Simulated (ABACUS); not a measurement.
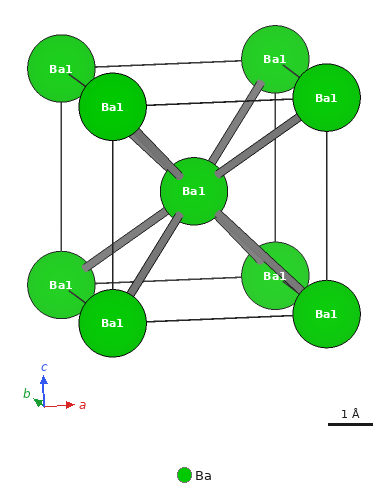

Figure 1. The structure (ball-and-stick view of the cell 2 times as large as that of the calculation, set on its symmetry axes, seen slightly off an axis; atoms are numbered from 1 in the order of the input). Near neighbours in the crystal (not all of them lie inside the picture): Ba has 8 Ba at 4.34 Å.

**Band-structure run, with input and output: Ba**

System: Ba (1 atom in the cell).
Method: Kohn-Sham DFT of a periodic cell, PBE, unnamed-code NC PBE, no spin polarisation (ABACUS 3.10.1).

The structure derives from an entry of the Crystallography Open Database. It belongs to a series of runs on one base structure; here: bands on the converged density.

## The input
```
INPUT_PARAMETERS
suffix              Ba
calculation         nscf
basis_type          lcao
pseudo_dir          ./
orbital_dir         ./
symmetry            -1
dft_functional      pbe
ecutwfc             100.0
pseudo_rcut         10
nspin               1
nbands              15
ks_solver           scalapack_gvx
smearing_method     fd
smearing_sigma      0.00367493
scf_thr             1e-07
scf_nmax            100
mixing_type         broyden
mixing_beta         0.7
init_chg            file
out_band            1
```

## File STRU
```
ATOMIC_SPECIES
Ba 137.3270 Ba.upf

NUMERICAL_ORBITAL
Ba_confined-atom_9au_3s2p2d.orb

LATTICE_CONSTANT
1.8897261246

LATTICE_VECTORS
4.3413853500 0.0000000000 0.0000000000
-1.4471284497 4.0930973611 0.0000000000
-1.4471284497 -2.0465486799 3.5447262953

ATOMIC_POSITIONS
Direct

Ba
0.0
1
0.0000000000 0.0000000000 0.0000000000 1 1 1
```

## File KPT
```
K_POINTS
8
Line
0.00000000 0.00000000 0.00000000 10 // G
0.50000000 -0.50000000 0.50000000 10 // H
0.00000000 0.00000000 0.50000000 10 // N
0.00000000 0.00000000 0.00000000 10 // G
0.25000000 0.25000000 0.25000000 10 // P
0.50000000 -0.50000000 0.50000000 1 // H
0.25000000 0.25000000 0.25000000 10 // P
0.00000000 0.00000000 0.50000000 1 // N
```

Launched with:
```bash
OMP_NUM_THREADS=1 mpirun -np 4 abacus > log
```

## What the program printed
```
ABACUS v3.10.1

               Atomic-orbital Based Ab-initio Computation at UStc

 ------------------------------------------------------------------------------------

 READING GENERAL INFORMATION
                           global_out_dir = OUT.Ba/
                           global_in_card = INPUT
                               pseudo_dir = ./
                              orbital_dir = ./
                                    DSIZE = 4
                                    GSIZE = 1

 READING UNITCELL INFORMATION
                                    ntype = 1
                  lattice constant (Bohr) = 1.88973
              lattice constant (Angstrom) = 1

 READING ATOM TYPE 1
                               atom label = Ba
                      L=0, number of zeta = 3
                      L=1, number of zeta = 2
                      L=2, number of zeta = 2
             number of atom for this type = 1

                        TOTAL ATOM NUMBER = 1
DIRECT COORDINATES
    atom                   x                   y                   z     mag                  vx                  vy                  vz
taud_Ba1            0.0000000000        0.0000000000        0.0000000000  0.0000        0.0000000000        0.0000000000        0.0000000000

                          Volume (Bohr^3) = 425.069
                             Volume (A^3) = 62.9887

 Lattice vectors: (Cartesian coordinate: in unit of a_0)
             +4.34139                  +0                  +0
             -1.44713             +4.0931                  +0
             -1.44713            -2.04655            +3.54473
 Reciprocal vectors: (Cartesian coordinate: in unit of 2 pi/a_0)
            +0.230341          +0.0814379           +0.141055
                   -0           +0.244314           +0.141055
                   +0                  -0           +0.282109
 The esolver type has been set to : ksdft_lcao

                PAO radial cut off (Bohr) = 10

 Read in pseudopotential file is Ba.upf
                     pseudopotential type = NC
          exchange-correlation functional = PBE
                 nonlocal core correction = 1
                        valence electrons = 10
                                     lmax = 3
                           number of zeta = 3
                     number of projectors = 8
                           L of projector = 0
                           L of projector = 0
                           L of projector = 1
                           L of projector = 1
                           L of projector = 2
                           L of projector = 2
                           L of projector = 3
                           L of projector = 3
     initial pseudo atomic orbital number = 5

 SETUP THE ELECTRONS NUMBER
            electron number of element Ba = 10
      total electron number of element Ba = 10
            AUTOSET number of electrons:  = 10
                           occupied bands = 5
                                   NLOCAL = 19
                                   NBANDS = 15
                                   NBANDS = 15
                                   NLOCAL = 19

%%%%%%%%%%%%%%%%%%%%%%%%%%%%%%%%%%%%%%%%%%%%%%%%%%%%%%%%%%%%%%%%%%%%%%%%%%%%%%%%%%%%%%%%%%%%%%%%%%%%%%%%%%
 Warning: the number of valence electrons in pseudopotential > 2 for Ba: [Xe] 6s2
 Pseudopotentials with additional electrons can yield (more) accurate outcomes, but may be less efficient.
 If you're confident that your chosen pseudopotential is appropriate, you can safely ignore this warning.
%%%%%%%%%%%%%%%%%%%%%%%%%%%%%%%%%%%%%%%%%%%%%%%%%%%%%%%%%%%%%%%%%%%%%%%%%%%%%%%%%%%%%%%%%%%%%%%%%%%%%%%%%%

 SETUP THE PLANE WAVE BASIS
 energy cutoff for charge/potential (unit:Ry) = 400
            fft grid for charge/potential = [ 54, 54, 54 ]
                        fft grid division = [ 2, 2, 2 ]
        big fft grid for charge/potential = [ 27, 27, 27 ]
                                     nbxx = 5103
                                     nrxx = 40824

 SETUP PLANE WAVES FOR CHARGE/POTENTIAL
                    number of plane waves = 57359
                         number of sticks = 2017

 PARALLEL PW FOR CHARGE/POTENTIAL
     PROC   COLUMNS(POT)             PW
        1            505          14340
        2            504          14339
        3            504          14340
        4            504          14340
 --------------- sum -------------------
        4           2017          57359
                            number of |g| = 574
                                  max |g| = 36.1319
                                  min |g| = 0.0795856

----------- Double Check Mixing Parameters Begin ------------
mixing_type: broyden
mixing_beta: 0.7
mixing_gg0: 1
mixing_gg0_min: 0.1
mixing_ndim: 8
----------- Double Check Mixing Parameters End ------------

 SETUP K-POINTS
                                    nspin = 1
                                   nkstot = 62
K-POINTS DIRECT COORDINATES
 KPOINTS    DIRECT_X    DIRECT_Y    DIRECT_Z  WEIGHT
       1  0.00000000  0.00000000  0.00000000  1.0000
       2  0.05000000 -0.05000000  0.05000000  1.0000
       3  0.10000000 -0.10000000  0.10000000  1.0000
       4  0.15000000 -0.15000000  0.15000000  1.0000
       5  0.20000000 -0.20000000  0.20000000  1.0000
       6  0.25000000 -0.25000000  0.25000000  1.0000
       7  0.30000000 -0.30000000  0.30000000  1.0000
       8  0.35000000 -0.35000000  0.35000000  1.0000
       9  0.40000000 -0.40000000  0.40000000  1.0000
      10  0.45000000 -0.45000000  0.45000000  1.0000
      11  0.50000000 -0.50000000  0.50000000  1.0000
      12  0.45000000 -0.45000000  0.50000000  1.0000
      13  0.40000000 -0.40000000  0.50000000  1.0000
      14  0.35000000 -0.35000000  0.50000000  1.0000
      15  0.30000000 -0.30000000  0.50000000  1.0000
      16  0.25000000 -0.25000000  0.50000000  1.0000
      17  0.20000000 -0.20000000  0.50000000  1.0000
      18  0.15000000 -0.15000000  0.50000000  1.0000
      19  0.10000000 -0.10000000  0.50000000  1.0000
      20  0.05000000 -0.05000000  0.50000000  1.0000
      21  0.00000000  0.00000000  0.50000000  1.0000
      22  0.00000000  0.00000000  0.45000000  1.0000
      23  0.00000000  0.00000000  0.40000000  1.0000
      24  0.00000000  0.00000000  0.35000000  1.0000
      25  0.00000000  0.00000000  0.30000000  1.0000
      26  0.00000000  0.00000000  0.25000000  1.0000
      27  0.00000000  0.00000000  0.20000000  1.0000
      28  0.00000000  0.00000000  0.15000000  1.0000
      29  0.00000000  0.00000000  0.10000000  1.0000
      30  0.00000000  0.00000000  0.05000000  1.0000
[... 32 further k points ...]

           k-point number in this process = 62
       minimum distributed K point number = 62

[... K-POINTS CARTESIAN COORDINATES: 62 rows ...]

[... K-POINTS DIRECT COORDINATES: 62 rows ...]

 SETUP PLANE WAVES FOR WAVE FUNCTIONS
     energy cutoff for wavefunc (unit:Ry) = 100
              fft grid for wave functions = [ 54, 54, 54 ]
                    number of plane waves = 8685
                         number of sticks = 571

 PARALLEL PW FOR WAVE FUNCTIONS
     PROC   COLUMNS(POT)             PW
        1            143           2172
        2            142           2171
        3            144           2171
        4            142           2171
 --------------- sum -------------------
        4            571           8685

 SET NONLOCAL PSEUDOPOTENTIAL PROJECTORS
 max number of nonlocal projetors among all species is 8

 -------------------------------------------
 NONSELF-CONSISTENT
 -------------------------------------------

 SETUP SEARCHING RADIUS FOR PROGRAM TO SEARCH ADJACENT ATOMS
                  longest orb rcut (Bohr) = 9
   longest nonlocal projector rcut (Bohr) = 2.14
                     search radius (Bohr) = 22.3
              searching radius is (Bohr)) = 22.3
         searching radius unit is (Bohr)) = 1.89
                         PeriodicBoundary = 1
                        Radius(unit:lat0) = 11.8
                                   glayer = [ 5, 5, 5 ]
                             glayer_minus = [ 4, 4, 4 ]

Find the coordinate range of the input atom(unit:lat0).
                                  min_tau = [ -28.9, -24.6, -14.2 ]
                                  max_tau = [ 28.9, 24.6, 14.2 ]
                                BoxNumber = [ 9, 9, 9 ]

 SETUP EXTENDED REAL SPACE GRID FOR GRID INTEGRATION
                          real space grid = [ 54, 54, 54 ]
                 big cell numbers in grid = [ 27, 27, 27 ]
             meshcell numbers in big cell = [ 2, 2, 2 ]
                        extended fft grid = [ 37, 37, 37 ]
                dimension of extened grid = [ 102, 102, 102 ]
                            UnitCellTotal = 125
              Atom number in sub-FFT-grid = 1
    Local orbitals number in sub-FFT-grid = 19
                                ParaV.nnr = 6500
                                 init_chg = file
 try to read charge from file
 Read in the charge density: OUT.Ba//Ba-CHARGE-DENSITY.restart

 LCAO ALGORITHM --------------- ION=   1  ELEC=   1--------------------------------
[... levels at 62 k points of this process ...]

 Density error is 0.00000000000
----------------------------------------------------------
     Energy           Rydberg                 eV
----------------------------------------------------------
 E_KohnSham     -55.9948833413       -761.8494722875
 E_KS(sigma->0) -55.9946266755       -761.8459801695
 E_Harris       -55.9948833413       -761.8494722875
 E_band         -6.2214272166        -84.6468598383
 E_one_elec     -13.1028126811       -178.2729122902
 E_Hartree      8.5787714532         116.7201736031
 E_xc           -13.0542225344       -177.6118094277
 E_Ewald        -38.4161062473       -522.6779399368
 E_entropy(-TS) -0.0005133317        -0.0069842360
 E_descf        0.0000000000         0.0000000000
 E_exx          0.0000000000         0.0000000000
 E_Fermi        0.4382187962         5.9622725994
----------------------------------------------------------

 charge density convergence is achieved
 final etot is -761.84947229 eV
 EFERMI = 5.9622725994 eV

 STATE ENERGY(eV) AND OCCUPATIONS    NSPIN == 1
 1/62 kpoint (Cartesian) = 0.0000 0.0000 0.0000 (1794 pws)
       1       -22.9799      0.0322581
       2       -7.92327      0.0322581
       3       -7.92327      0.0322581
       4       -7.92327      0.0322581
       5        3.16221      0.0322581
       6        7.74089    1.14752e-17
       7        7.74089    1.14751e-17
       8        7.74089    1.14751e-17
       9        9.16573    4.82784e-30
      10        9.16573    4.82784e-30
      11        19.0751        0.00000
      12        19.0751        0.00000
      13        23.8429        0.00000
      14        23.8854        0.00000
      15        23.8854        0.00000

 2/62 kpoint (Cartesian) = 0.011517 -0.0081438 0.014105 (1792 pws)
       1       -22.9778      0.0322581
       2       -7.94004      0.0322581
       3       -7.93075      0.0322581
       4       -7.93075      0.0322581
       5        3.25633      0.0322581
       6        7.72110    1.70469e-17
       7        7.72110    1.70469e-17
       8        7.78977    4.31752e-18
       9        8.98961    1.63491e-28
      10        9.23571    1.19094e-30
      11        18.3596        0.00000
      12        18.6761        0.00000
      13        22.0896        0.00000
      14        22.3450        0.00000
      15        22.3450        0.00000

 3/62 kpoint (Cartesian) = 0.023034 -0.016288 0.028211 (1803 pws)
       1       -22.9718      0.0322581
       2       -7.98579      0.0322581
       3       -7.95258      0.0322581
       4       -7.95258      0.0322581
       5        3.52835      0.0322581
       6        7.67640    4.16766e-17
       7        7.67640    4.16766e-17
       8        7.93508    2.36086e-19
       9        8.51747    2.06293e-24
      10        9.42752    2.56942e-32
      11        17.2418        0.00000
      12        17.6325        0.00000
      13        20.3542        0.00000
      14        20.3542        0.00000
      15        21.4741        0.00000

 4/62 kpoint (Cartesian) = 0.034551 -0.024431 0.042316 (1805 pws)
       1       -22.9626      0.0322581
       2       -8.04879      0.0322581
       3       -7.98690      0.0322581
       4       -7.98690      0.0322581
       5        3.94860      0.0322581
       6        7.64638    7.59670e-17
       7        7.64638    7.59670e-17
       8        7.89840    4.91620e-19
       9        8.17273    2.03623e-21
      10        9.66601    2.17940e-34
      11        16.6080        0.00000
      12        16.6485        0.00000
      13        18.6288        0.00000
      14        18.6288        0.00000
      15        21.8096        0.00000

 5/62 kpoint (Cartesian) = 0.046068 -0.032575 0.056422 (1796 pws)
       1       -22.9514      0.0322581
       2       -8.11474      0.0322581
       3       -8.03069      0.0322581
       4       -8.03069      0.0322581
       5        4.46983      0.0322581
       6        7.27153    1.36950e-13
       7        7.68127    3.78130e-17
       8        7.68127    3.78130e-17
       9        8.49528    3.21528e-24
      10        9.78452    2.03694e-35
      11        15.7990    1.16825e-87
      12        16.5330        0.00000
      13        17.2565        0.00000
      14        17.2565        0.00000
      15        22.4980        0.00000

 6/62 kpoint (Cartesian) = 0.057585 -0.040719 0.070527 (1803 pws)
       1       -22.9394      0.0322581
       2       -8.17131      0.0322581
       3       -8.07987      0.0322581
       4       -8.07987      0.0322581
       5        5.01960      0.0322581
       6        6.70648    1.10795e-08
       7        7.82325    2.20984e-18
       8        7.82325    2.20984e-18
       9        8.89053    1.18613e-27
      10        9.61746    5.75585e-34
      11        15.0950    1.52470e-81
      12        16.0729        0.00000
      13        16.0729        0.00000
      14        16.6689        0.00000
      15        21.8502        0.00000

[... levels at 56 further k points ...]

 --------------------------------------------
 !FINAL_ETOT_IS -761.8494722875206 eV
 --------------------------------------------

 Output bands in file: OUT.Ba/BANDS_1.dat
```

## Standard output
```
ABACUS v3.10.1

               Atomic-orbital Based Ab-initio Computation at UStc

%%%%%%%%%%%%%%%%%%%%%%%%%%%%%%%%%%%%%%%%%%%%%%%%%%%%%%%%%%%%%%%%%%%%%%%%%%%%%%%%%%%%%%%%%%%%%%%%%%%%%%%%%
 Warning: the number of valence electrons in pseudopotential > 2 for Ba: [Xe] 6s2
 Pseudopotentials with additional electrons can yield (more) accurate outcomes, but may be less efficient.
 If you're confident that your chosen pseudopotential is appropriate, you can safely ignore this warning.
%%%%%%%%%%%%%%%%%%%%%%%%%%%%%%%%%%%%%%%%%%%%%%%%%%%%%%%%%%%%%%%%%%%%%%%%%%%%%%%%%%%%%%%%%%%%%%%%%%%%%%%%%

 UNIFORM GRID DIM        : 54 * 54 * 54
 UNIFORM GRID DIM(BIG)   : 27 * 27 * 27
 ---------------------------------------------------------
 ---------------------------------------------------------
 SPIN    KPOINTS         PROCESSORS  THREADS     NBASE
 1       62              4           4           19
 ---------------------------------------------------------
 Use Systematically Improvable Atomic bases
 ---------------------------------------------------------
 ELEMENT ORBITALS        NBASE       NATOM       XC
 Ba      3s2p2d-9au      19          1
 ---------------------------------------------------------
 Initial plane wave basis and FFT box
 ---------------------------------------------------------
 -------------------------------------------
 NONSELF-CONSISTENT :
 -------------------------------------------
 START CHARGE      : file
 ITER       ETOT/eV          EDIFF/eV         DRHO     TIME/s
 GV1     -7.61849472e+02   0.00000000e+00   0.0000e+00   0.75
```

## Key numbers

| quantity | value |
| --- | --- |
| outcome | converged |
| space group (tolerance 0.01 Å) | Im-3m (229) |
| electrons treated | 10 |
| Fermi energy of the self-consistent step | 5.879 eV |
| hardware | 4 threads of Intel Xeon @ 2.50GHz (Skylake/Cascade Lake), 16 GiB of memory available, shared host |
| wall time | 1.8 s (CPU time 6.7 s) |
| peak memory | 0.44 GiB |

Points of doubt noted for this run: home made orbitals.
